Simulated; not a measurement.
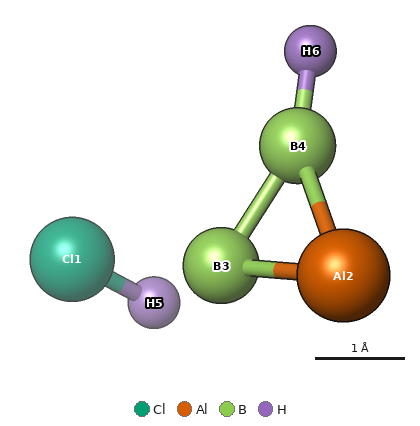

The structure as given in the input (ball-and-stick view, seen at a tilt; atoms are numbered from 1 in the order of the input). Sticks mark near contacts. Bond lengths as drawn: Al–B 1.91 to 2.06 Å, B–B 1.61 Å, B–H 1.19 Å and Cl–H 1.28 Å.

# Single-point calculation of AlB$_{2}$H$_{2}$Cl

- system: AlB$_{2}$H$_{2}$Cl
- method: RKS wB97M-V/def2-TZVPP

The geometry comes from this level: PBE0-D4/def2-TZVP.

Input:
```yaml
crystal:
  periodic: [false, false, false]
  atoms:
    - {symbol: Cl, position_ang: [1.718832, 0.268778, -1.460930]}
    - {symbol: Al, position_ang: [-1.796476, -1.452222, 0.557891]}
    - {symbol: B, position_ang: [-0.321136, -0.679568, -0.379070]}
    - {symbol: B, position_ang: [-0.951720, 0.421937, 0.616174]}
    - {symbol: H, position_ang: [2.344085, -0.163384, -0.428786]}
    - {symbol: H, position_ang: [-0.890132, 1.538082, 1.022430]}
basis:
  gaussian: {orbitals: def2-TZVPP}
hamiltonian: {xc: {name: wB97M-V}}
```

Machine: 2 threads of Arm Neoverse V2, 23 GiB of memory available, shared host.

Launched with:
```bash
dft run in.yaml --threads 2 --pin off --events-out ev --progress --plain --max-ram 4352MiB
```

Log:
```
Functional definition: wB97M-V
  name "wB97M-V"
  cite "Mardirossian & Head-Gordon, J. Chem. Phys. 144, 214110 (2016) doi:10.1063/1.4952647"
  cite "Becke, J. Chem. Phys. 107, 8554 (1997) doi:10.1063/1.475007"
  cite "Vydrov & Van Voorhis, J. Chem. Phys. 133, 244103 (2010) doi:10.1063/1.3521275"
  # Of w^i u^j: cxij and so on, Table III.
  parameter omega = 0.3/bohr
  parameter cx = 0.15
  parameter cx01 = 1.007
  parameter cx10 = 0.259
  parameter css00 = 0.443
  parameter css04 = -1.437
  parameter css10 = -4.535
  parameter css20 = -3.390
  parameter css43 = 4.278
  parameter cos00 = 1.000
  parameter cos10 = 1.358
  parameter cos20 = 2.924
  parameter cos21 = -8.812
  parameter cos60 = -1.390
  parameter cos61 = 9.142
  parameter b = 6.0
  parameter c = 0.01
  gx(w, u) = 1 - cx + cx01*u + cx10*w
  gss(w, u) = css00 + css04*u^4 + css10*w + css20*w^2 + css43*w^4*u^3
  gos(w, u) = cos00 + cos10*w + (cos20 + cos21*u)*w^2 + (cos60 + cos61*u)*w^6
  exchange = spin_sum(e_x_unif_sr(omega)*gx(b97_w, b97_u_x)) + cx*exact_x_sr(omega) + exact_x_lr(omega)
  correlation = spin_sum(e_c_pw_mod_same_spin*gss(b97_w, b97_u_same))
      + integral(e_c_pw_mod_opposite_spin*gos(b97_w_opposite, b97_u_opposite)) + vv10(b, c)
1038 factors; their error is unknown
238 factors; integrals over basis functions are off by at most 2.0e-5 eV
mean field evaluation 1: about -20494.5401 eV, gradient 3.6e1 eV
mean field evaluation 2: about -20493.3451 eV, gradient 4.0e1 eV
mean field evaluation 4: about -20498.9289 eV, gradient 2.8e0 eV
mean field evaluation 8: about -20498.9613 eV, gradient 7.5e-2 eV
mean field evaluation 16: about -20498.9797 eV, gradient 5.6e-4 eV
mean field -20498.97969738 eV, -753.3236091710 hartree, gradient 1.7e-5 eV, S^2 0.000000; 0 other end points of the search recorded, 0 dependent functions left out
reference -20498.97974331 eV, -753.3236108591 hartree; 21, 21 occupied and 153, 153 virtual orbitals, 1038 factors
Total energy: -20498.97974331 eV, -753.3236108591 hartree
```

Summary:

```tsv
quantity	value
outcome	converged
total energy	−20498.9797 eV
SCF solution under orbital rotations	stable
wall time	7.5 s (CPU time 15 s)
peak memory	0.46 GiB
```
